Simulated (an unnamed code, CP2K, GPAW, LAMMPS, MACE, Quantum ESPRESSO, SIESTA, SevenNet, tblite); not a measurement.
# Running liquid (Rb,Li,Na)Br at 1000 K (90 atoms) with CP2K

Wanted: CP2K inputs and outputs for liquid (Rb,Li,Na)Br at 1000 K (90 atoms), checked against a plane-wave reference.

Calculated with CP2K 2026.2; the method is named at each step.

### Step 1. Set-up

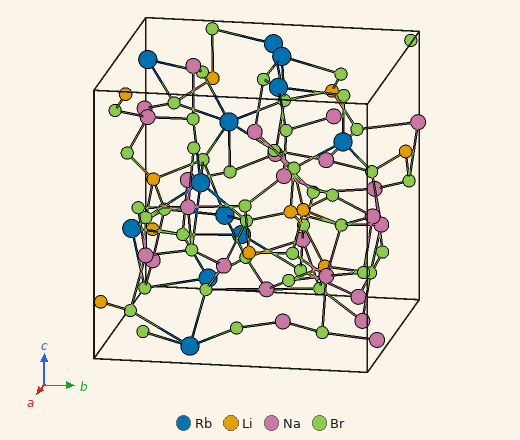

Start, viewed slightly off an axis; rubidium blue, lithium orange, sodium pink, bromine green. Bonds to atoms that aren't drawn are left out. Some periodic images of atoms are drawn too.

The cell holds 90 atoms: 12 Rb, 10 Li, 23 Na and 45 Br. Cell: a = 14.887 Å, b = 14.887 Å, c = 14.887 Å, α = 90.0°, β = 90.0°, γ = 90.0°. 90 atoms (12 Rb, 10 Li, 23 Na, 45 Br) placed at random at 2.63 g/cm³, melted at 1800 K for 10 ps at fixed volume with the Lennard-Jones and Coulomb ion parameters for SPC/E (Joung and Cheatham, J. Phys. Chem. B 112, 9020 (2008)), full charges. Snapshot at the end of a hold of 20 ps at 1000 K and fixed volume.

The yardstick, on the same geometry:

- method: Kohn-Sham DFT, PBE, PAW, plane waves (unnamed code); cutoff 420 eV, Γ point, fermi-dirac smearing of 0.05 eV; PAW set soft_2
- r.m.s. force component: 0.2726 eV/Å
- longest force: 1.016 eV/Å
- pressure: -0.1747 GPa
- gap (highest filled to lowest empty level): 2.943 eV
- SCF cycles: 7
- time: 20 s on 8 threads of Arm Neoverse V2, shared host
- CPU time: 2.5 min

### Step 2. PBE, DZVP-MOLOPT-SR, 800/50 Ry, diagonalisation

Method: Kohn-Sham DFT, PBE, GTH-PBE pseudopotentials, Gaussian and plane waves, DZVP-MOLOPT-SR-GTH, diagonalisation.

The input, input.inp:

```
&GLOBAL
  PROJECT cell
  RUN_TYPE ENERGY_FORCE
  PRINT_LEVEL LOW
&END GLOBAL
&FORCE_EVAL
  METHOD QS
  STRESS_TENSOR ANALYTICAL
  &DFT
    BASIS_SET_FILE_NAME BASIS_MOLOPT
    POTENTIAL_FILE_NAME GTH_POTENTIALS
    &MGRID
      CUTOFF 800
      REL_CUTOFF 50
      NGRIDS 5
    &END MGRID
    &QS
      EPS_DEFAULT 1.0E-12
    &END QS
    &SCF
      SCF_GUESS ATOMIC
      EPS_SCF 1.0E-06
      MAX_SCF 200
      ADDED_MOS 14
      &DIAGONALIZATION
        ALGORITHM STANDARD
      &END DIAGONALIZATION
      &SMEAR ON
        METHOD FERMI_DIRAC
        ELECTRONIC_TEMPERATURE [K] 580
      &END SMEAR
      &MIXING
        METHOD BROYDEN_MIXING
        ALPHA 0.3
        NBROYDEN 8
      &END MIXING
      &PRINT
        &RESTART OFF
        &END RESTART
      &END PRINT
    &END SCF
    &XC
      &XC_FUNCTIONAL PBE
      &END XC_FUNCTIONAL
    &END XC
    &PRINT
      &MULLIKEN ON
      &END MULLIKEN
      &LOWDIN ON
      &END LOWDIN
      &HIRSHFELD ON
      &END HIRSHFELD
      &MO ON
        EIGENVALUES T
        OCCUPATION_NUMBERS T
        MO_INDEX_RANGE 319 342
        &EACH
          QS_SCF 0
        &END EACH
        ADD_LAST NUMERIC
      &END MO
    &END PRINT
  &END DFT
  &SUBSYS
    &CELL
      A 14.88690 0.00000 0.00000
      B 0.00000 14.88690 0.00000
      C 0.00000 0.00000 14.88690
    &END CELL
    &TOPOLOGY
      COORD_FILE_NAME structure.xyz
      COORD_FILE_FORMAT XYZ
    &END TOPOLOGY
    &KIND Rb
      BASIS_SET DZVP-MOLOPT-SR-GTH-q9
      POTENTIAL GTH-PBE-q9
    &END KIND
    &KIND Li
      BASIS_SET DZVP-MOLOPT-SR-GTH-q3
      POTENTIAL GTH-PBE-q3
    &END KIND
    &KIND Na
      BASIS_SET DZVP-MOLOPT-SR-GTH-q9
      POTENTIAL GTH-PBE-q9
    &END KIND
    &KIND Br
      BASIS_SET DZVP-MOLOPT-SR-GTH-q7
      POTENTIAL GTH-PBE-q7
    &END KIND
  &END SUBSYS
  &PRINT
    &FORCES ON
    &END FORCES
    &STRESS_TENSOR ON
    &END STRESS_TENSOR
  &END PRINT
&END FORCE_EVAL
```

The input, structure.xyz:

```xyz
90

Rb 0.71919 7.08572 13.99622
Rb 5.24302 8.39696 14.58484
Rb 8.35006 12.31936 10.88634
Rb 10.89900 5.05380 8.93601
Rb 11.46946 9.39378 14.61000
Rb 4.56983 5.39338 10.61719
Rb 4.53827 0.09736 4.42215
Rb 11.96103 4.66913 0.14306
Rb 6.75180 5.58125 6.03634
Rb 0.75253 5.35646 3.32990
Rb 4.07142 0.88116 13.70875
Rb 4.06264 4.16669 1.75025
Li 9.38396 9.65252 7.14601
Li 3.63523 14.83569 9.20561
Li 7.87815 1.90329 8.14864
Li 2.04308 10.52444 11.91637
Li 14.53185 1.65334 14.66092
Li 1.49405 3.93610 12.13014
Li 0.01489 0.37187 3.17210
Li 11.93155 10.83707 8.01273
Li 7.99412 11.25822 3.83174
Li 14.75872 8.41929 6.27304
Na 2.93421 7.61063 8.50742
Na 14.82854 10.26913 2.57052
Na 8.10473 1.91282 3.71488
Na 11.65882 14.56058 7.76724
Na 4.07693 9.31190 4.15062
Na 0.61126 12.58107 6.19578
Na 2.25537 11.99839 0.62168
Na 1.57235 2.58541 6.43933
Na 14.44163 10.25931 10.53457
Na 14.61477 5.07003 8.59063
Na 10.86595 6.30788 4.38747
Na 4.37332 10.65113 8.70854
Na 7.90926 8.07093 2.36925
Na 13.37692 12.77207 13.68880
Na 9.75092 1.94989 12.10752
Na 8.11798 4.12382 14.61760
Na 7.63891 14.26686 6.20441
Na 7.22149 13.15898 0.69209
Na 12.63853 2.38339 5.24242
Na 11.41915 11.99318 4.26063
Na 8.37865 7.52086 11.20269
Na 0.19502 14.86263 9.90157
Na 11.01899 14.67699 0.74047
Br 9.35627 1.61984 0.08545
Br 2.61369 2.03593 10.97016
Br 1.99127 11.87245 9.83563
Br 1.01826 14.62042 14.64603
Br 4.01797 11.38788 13.42128
Br 2.37535 5.03445 7.23384
Br 13.39523 5.03862 5.88717
Br 9.93433 9.66502 3.49291
Br 9.95874 12.53120 6.71622
Br 8.49714 8.01273 14.17456
Br 9.07892 0.71159 9.86987
[... 30 atom lines left out ...]
Br 7.28848 4.50016 9.21261
Br 1.82513 2.35139 3.46716
Br 14.28785 5.31939 11.79921
Br 13.31261 10.51417 5.95759
```

Started as:

```bash
OMP_NUM_THREADS=1 mpirun -np 4 cp2k.psmp -i input.inp > output.txt
```

Numbers of over 12 decimals in the logs are rounded to 6 here.

What it wrote:

```text
CP2K| version string:                                       CP2K version 2026.2
 CP2K| Input file name                                                 input.inp
 GLOBAL| Basis set file name                                        BASIS_MOLOPT
 GLOBAL| Potential file name                                      GTH_POTENTIALS
 GLOBAL| Run type                                                   ENERGY_FORCE
 GLOBAL| Total number of message passing processes                             4
 GLOBAL| Number of threads for this process                                    1
 TOTAL NUMBERS AND MAXIMUM NUMBERS
  Total number of            - Atomic kinds:                                   4
                             - Atoms:                                         90
                             - Shell sets:                                    90
                             - Shells:                                       452
                             - Primitive Cartesian functions:                475
                             - Cartesian basis functions:                   1077
                             - Spherical basis functions:                   1020
  Maximum angular momentum of- Orbital basis functions:                        2
                             - Local part of the GTH pseudopotential:          6
                             - Non-local part of the GTH pseudopotential:      4
 SCF PARAMETERS         Density guess:                                    ATOMIC
                        max_scf:                                             200
                        eps_scf:                                        1.00E-06
                        added MOs                                        14    0
                        Mixing method:                            BROYDEN_MIXING
                                                charge density mixing in g-space
                        Smear method:                                FERMI_DIRAC
                        Electronic temperature [K]:                        580.0
                        Electronic temperature [a.u.]:                  1.84E-03
                        Accuracy threshold:                             1.00E-10
 Extrapolation method: initial_guess
 Number of electrons:                                                        660
 Number of occupied orbitals:                                                330
 Number of molecular orbitals:                                               344
 Number of orbital functions:                                               1020
 Number of independent orbital functions:                                   1020
 SCF WAVEFUNCTION OPTIMIZATION
  Step     Update method      Convergence         Total energy    Change
     1 NoMix/Diag. 0.30E+00     0.98094874     -2070.8281488578 -2.07E+03
     2 Broy./Diag. 0.30E+00     0.07960334     -2053.4567096770  1.74E+01
     3 Broy./Diag. 0.30E+00     0.10308366     -2066.4295289766 -1.30E+01
     4 Broy./Diag. 0.30E+00     0.01270581     -2072.5475370812 -6.12E+00
[...]
18 Broy./Diag. 0.30E+00     0.00000144     -2072.4003724658 -4.23E-05
    19 Broy./Diag. 0.30E+00     0.00000057     -2072.4003751361 -2.67E-06
  *** SCF run converged in    19 steps ***
  Electronic density on regular grids:       -660.0000000615       -0.0000000615
  Core density on regular grids:              659.9999999993       -0.0000000007
  Total charge density on r-space grids:       -0.0000000622
  Total charge density g-space grids:          -0.0000000622
  Overlap energy of the core charge distribution:               4.09e-11
  Self energy of the core charge distribution:              -4786.774409
  Core Hamiltonian energy:                                   1195.245743
  Hartree energy:                                            1867.046296
  Exchange-correlation energy:                               -347.918005
  Electronic entropic energy:                                  -6e-14
  Fermi energy:                                                 0.046621
  Total energy:                                             -2072.400375
  Total energy (extrapolated to T->0):                      -2072.400375
 MO| EIGENVALUES AND OCCUPATION NUMBERS
 MO|
 MO|  Index      Eigenvalue [a.u.]        Eigenvalue [eV]             Occupation
 MO|    319              -0.026010              -0.707759               2.000000
 MO|    320              -0.024905              -0.677699               2.000000
 MO|    321              -0.024109              -0.656038               2.000000
[...]
MO|    341               0.166422               4.528581               0.000000
 MO|    342               0.170564               4.641279               0.000000
 MO| Sum:                                                             660.000000
 MO| E(Fermi):            0.046621 a.u.          1.268611 eV
 !-----------------------------------------------------------------------------!
                     Mulliken Population Analysis
 #  Atom  Element  Kind  Atomic population                           Net charge
       1     Rb       1          8.482371                              0.517629
       2     Rb       1          8.397170                              0.602830
       3     Rb       1          8.385402                              0.614598
[...]
# Total charge                            660.000000                 -0.000000
 !-----------------------------------------------------------------------------!
 !-----------------------------------------------------------------------------!
                           Hirshfeld Charges
  #Atom  Element  Kind  Ref Charge     Population                    Net charge
      1       Rb     1       9.000         10.074                        -1.074
      2       Rb     1       9.000          9.757                        -0.757
      3       Rb     1       9.000          9.947                        -0.947
[...]
89       Br     4       7.000          6.683                         0.317
     90       Br     4       7.000          6.707                         0.293
  Total Charge                                                           -0.000
 !-----------------------------------------------------------------------------!
 LOWDIN POPULATION ANALYSIS
 #  Atom  Element  Kind  Atomic population                           Net charge
[...]
89     Br       4          7.155292                             -0.155292
      90     Br       4          7.112402                             -0.112402
 # Total charge                            660.000000                 -0.000000
 ENERGY| Total FORCE_EVAL ( QS ) energy [hartree]          -2072.400366
 FORCES| Atomic forces [hartree/bohr]
 FORCES|   Atom     x               y               z               |f|
 FORCES|      1  2.63944416E-03  8.86001212E-03  6.21915227E-03   1.11420077E-02
 FORCES|      2 -5.83969710E-03  1.36545446E-03 -3.67261221E-03   7.03239707E-03
 FORCES|      3 -8.73274184E-03  1.03747540E-02 -5.04886783E-03   1.44702234E-02
[...]
FORCES|     89  9.17957626E-05 -8.48800550E-03 -1.03937518E-02   1.34195656E-02
 FORCES|     90  3.36187232E-03 -3.65288928E-03 -8.28999018E-03   9.66280098E-03
 FORCES| Sum    -8.05886280E-02 -4.91420480E-02  4.45328666E-03
 FORCES| Total atomic force                                       9.44949713E-02
 STRESS| Analytical stress tensor [bar]
 STRESS|                        x                   y                   z
 STRESS|      x        2.41280240726E+03  -1.41086429406E+03   3.03908533203E+03
 STRESS|      y       -1.41086429406E+03  -3.07558965998E+03  -1.18375425000E+03
 STRESS|      z        3.03908533203E+03  -1.18375425000E+03   1.29369828944E+03
 STRESS| 1/3 Trace                                             2.10303678904E+02
```

Hardware: 4 MPI ranks of Arm Neoverse V2, shared host.

Banners, paths, timers and routine set-up lines are dropped from the logs unmarked, and long logs keep their key lines alone; longer cuts are marked.

Against the reference:

```
r.m.s. force component                           : 0.3635 eV/Å
r.m.s. difference of force components            : 200.7 meV/Å
longest difference of force vectors              : 920.7 meV/Å
force difference over r.m.s. force               : 73.6 %
slope of forces against the reference's          : 1.118
correlation of force components                  : 0.8404
gap (highest filled to lowest empty level) : 2.912 eV
gap difference                                   : -0.0311 eV
pressure                                         : 0.021 GPa
pressure difference                              : 0.1957 GPa
```

This run lies far from the reference in forces at the same functional.

Length of the force difference by element (eV/Å):

```
element  atoms   mean  most
     Br     45  0.056  0.12
     Li     10  0.069  0.12
     Na     23   0.66  0.92
     Rb     12  0.070  0.13
```

Levels nearest the highest filled one (eV from it): -0.51, -0.48, -0.46, -0.46, -0.43, -0.42, -0.39, -0.34, -0.31, -0.21, -0.04, 0.00, 2.91, 3.86, 4.00, 4.04, 4.13, 4.17, 4.21, 4.60, 4.64, 4.66, 4.73, 4.84.

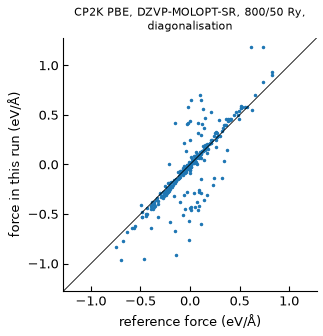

Force components against those of the reference; the line marks equality.

The surroundings of Na39, which bears the longest force, nearest first, numbered as they follow in the input and with coordinates relative to it.

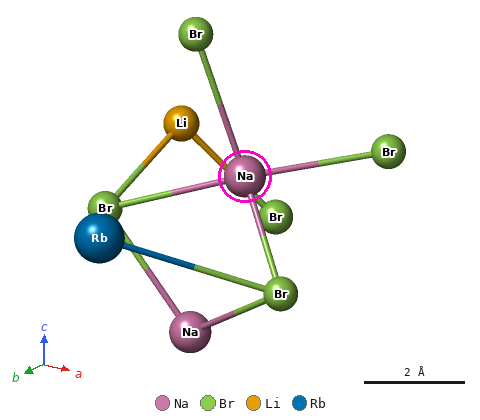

The atoms of the table, within 3.7 Å (arrows a, b, c point along x, y, z); some may hide others; the central atom is ringed.

```
atom      x      y      z  distance (Å)  Mulliken charge (e)     Fx     Fy  Fz (eV/Å)
Na39   0.00   0.00   0.00          0.00                 0.61  -0.29  -0.58       1.18
Br67   0.54  -0.48  -2.56          2.66                -0.65   0.08   0.07      -0.62
Br54   2.32  -1.74   0.51          2.94                -0.64   0.10  -0.38       0.15
Br58  -1.85  -0.87   2.39          3.15                -0.61  -0.19   0.12      -0.02
Br73  -1.45   2.81  -0.16          3.17                -0.57   0.58  -0.07       0.14
Li15   0.24   2.52   1.94          3.19                 0.54   0.02   0.70       0.11
Na25   0.47   2.53  -2.49          3.58                 0.66  -0.37   0.42       0.01
 Rb7  -3.10   0.72  -1.78          3.65                 0.56  -0.77  -0.52      -0.33
Br74   2.61   2.56   0.46          3.69                -0.64  -0.53   0.16      -0.40
```

Forces lie 74 % from the reference's.

The difference per atom is largest on Na (0.66 eV/Å on average, against 0.070 on Rb). The forces add up to 4.9 eV/Å instead of zero, usually a sign of too coarse a grid.

### Step 3. PBE, DZVP-MOLOPT-SR, 800/50 Ry, OT CG

Method: Kohn-Sham DFT, PBE, GTH-PBE pseudopotentials, Gaussian and plane waves, DZVP-MOLOPT-SR-GTH, orbital transformation.

The input, input.inp:

```
&GLOBAL
  PROJECT cell
  RUN_TYPE ENERGY_FORCE
  PRINT_LEVEL LOW
&END GLOBAL
&FORCE_EVAL
  METHOD QS
  STRESS_TENSOR ANALYTICAL
  &DFT
    BASIS_SET_FILE_NAME BASIS_MOLOPT
    POTENTIAL_FILE_NAME GTH_POTENTIALS
    &MGRID
      CUTOFF 800
      REL_CUTOFF 50
      NGRIDS 5
    &END MGRID
    &QS
      EPS_DEFAULT 1.0E-12
    &END QS
    &SCF
      SCF_GUESS ATOMIC
      EPS_SCF 1.0E-06
      MAX_SCF 30
      &OT
        MINIMIZER CG
        PRECONDITIONER FULL_ALL
        ENERGY_GAP 0.001
      &END OT
      &OUTER_SCF
        EPS_SCF 1.0E-06
        MAX_SCF 8
      &END OUTER_SCF
      &PRINT
        &RESTART OFF
        &END RESTART
      &END PRINT
    &END SCF
    &XC
      &XC_FUNCTIONAL PBE
      &END XC_FUNCTIONAL
    &END XC
    &PRINT
      &MULLIKEN ON
      &END MULLIKEN
      &LOWDIN ON
      &END LOWDIN
      &MO_CUBES
        NHOMO 1
        NLUMO 4
        WRITE_CUBE F
      &END MO_CUBES
    &END PRINT
  &END DFT
  &SUBSYS
    &CELL
      A 14.88690 0.00000 0.00000
      B 0.00000 14.88690 0.00000
      C 0.00000 0.00000 14.88690
    &END CELL
    &COORD
      Rb 0.71919 7.08572 13.99622
      Rb 5.24302 8.39696 14.58484
      Rb 8.35006 12.31936 10.88634
      Rb 10.89900 5.05380 8.93601
      Rb 11.46946 9.39378 14.61000
      Rb 4.56983 5.39338 10.61719
      Rb 4.53827 0.09736 4.42215
      Rb 11.96103 4.66913 0.14306
      Rb 6.75180 5.58125 6.03634
      Rb 0.75253 5.35646 3.32990
      Rb 4.07142 0.88116 13.70875
      Rb 4.06264 4.16669 1.75025
      Li 9.38396 9.65252 7.14601
      Li 3.63523 14.83569 9.20561
      Li 7.87815 1.90329 8.14864
      Li 2.04308 10.52444 11.91637
      Li 14.53185 1.65334 14.66092
      Li 1.49405 3.93610 12.13014
      Li 0.01489 0.37187 3.17210
      Li 11.93155 10.83707 8.01273
[... 66 atom lines left out ...]
      Br 7.28848 4.50016 9.21261
      Br 1.82513 2.35139 3.46716
      Br 14.28785 5.31939 11.79921
      Br 13.31261 10.51417 5.95759
    &END COORD
    &KIND Rb
      BASIS_SET DZVP-MOLOPT-SR-GTH-q9
      POTENTIAL GTH-PBE-q9
    &END KIND
    &KIND Li
      BASIS_SET DZVP-MOLOPT-SR-GTH-q3
      POTENTIAL GTH-PBE-q3
    &END KIND
    &KIND Na
      BASIS_SET DZVP-MOLOPT-SR-GTH-q9
      POTENTIAL GTH-PBE-q9
    &END KIND
    &KIND Br
      BASIS_SET DZVP-MOLOPT-SR-GTH-q7
      POTENTIAL GTH-PBE-q7
    &END KIND
  &END SUBSYS
  &PRINT
    &FORCES ON
    &END FORCES
    &STRESS_TENSOR ON
    &END STRESS_TENSOR
  &END PRINT
&END FORCE_EVAL
```

What it wrote:

```text
CP2K| version string:                                       CP2K version 2026.2
 CP2K| Input file name                                                 input.inp
 GLOBAL| Basis set file name                                        BASIS_MOLOPT
 GLOBAL| Potential file name                                      GTH_POTENTIALS
[... lines left out ...]
  Total energy:                                             -2072.399901
[... lines left out ...]
  Step     Update method      Convergence         Total energy    Change
[... lines left out ...]
  *** SCF run converged in     4 steps ***
[... lines left out ...]
  Total energy:                                             -2072.400366
[... lines left out ...]
  outer SCF loop converged in   2 iterations or   66 steps
[... lines left out ...]
 Fermi Energy [eV] :   -0.198852
[... lines left out ...]
 OT| Eigensolver reached convergence in 123 iterations
[... lines left out ...]
 ENERGY| Total FORCE_EVAL ( QS ) energy [hartree]          -2072.400366
[... lines left out ...]
 FORCES|      1  2.63946281E-03  8.85982682E-03  6.21912377E-03   1.11418488E-02
 FORCES|      2 -5.83974835E-03  1.36538037E-03 -3.67258314E-03   7.03241006E-03
 FORCES|      3 -8.73274544E-03  1.03747323E-02 -5.04886738E-03   1.44702099E-02
[...]
FORCES|     89  9.15360111E-05 -8.48774171E-03 -1.03935904E-02   1.34192719E-02
 FORCES|     90  3.36177557E-03 -3.65298378E-03 -8.28990686E-03   9.66273157E-03
 FORCES| Sum    -8.05886280E-02 -4.91420566E-02  4.45329501E-03
 FORCES| Total atomic force                                       9.44949762E-02
 STRESS| Analytical stress tensor [bar]
 STRESS|                        x                   y                   z
 STRESS|      x        2.41278490227E+03  -1.41087191482E+03   3.03909105584E+03
 STRESS|      y       -1.41087191482E+03  -3.07563331498E+03  -1.18375127961E+03
 STRESS|      z        3.03909105584E+03  -1.18375127961E+03   1.29368546633E+03
 STRESS| 1/3 Trace                                             2.10279017871E+02
```

Hardware: 4 MPI ranks.

Compared with the plane-wave run:

```yaml
r_m_s_force_component: 0.3635 eV/Å
r_m_s_difference_of_force_components: 200.7 meV/Å
longest_difference_of_force_vectors: 920.7 meV/Å
force_difference_over_r_m_s_force: 73.6 %
slope_of_forces_against_the_reference_s: 1.118
correlation_of_force_components: 0.8404
spacing_of_highest_filled_and_lowest_empty_level: 2.912 eV
gap_difference: -0.031 eV
pressure: 0.021 GPa
pressure_difference: 0.1957 GPa
energy_less_the_same_level_run_s: 0 meV/atom
r_m_s_force_difference_from_the_same_level_run: 0.004 meV/Å
```

This run lies far from the reference in forces at the same functional.

Against the first run (74 %), the force difference from the reference is 74 % (66 SCF steps against 19): another solver or mixer reaches the same state.

The difference per atom is largest on Na (0.66 eV/Å on average, against 0.070 on Rb). The forces add up to 4.9 eV/Å instead of zero, usually a sign of too coarse a grid.

(Part 1 of 2 ends here.)

[Also dropped from logs without a mark: logging warnings of Python, and SIESTA's first energy breakdown and zero terms.]

[Logs are printed without paths, hosts, clocks, repeated set-up lines and the standing remarks that a program may print on its own settings, such as how far it seeks lower states.]

[Hosts, paths, dates, database ids (printed as entryN), source tags and the programs' standing remarks are cut or masked in the printed files.]

[This study's Quantum ESPRESSO runs used version 7.5.]
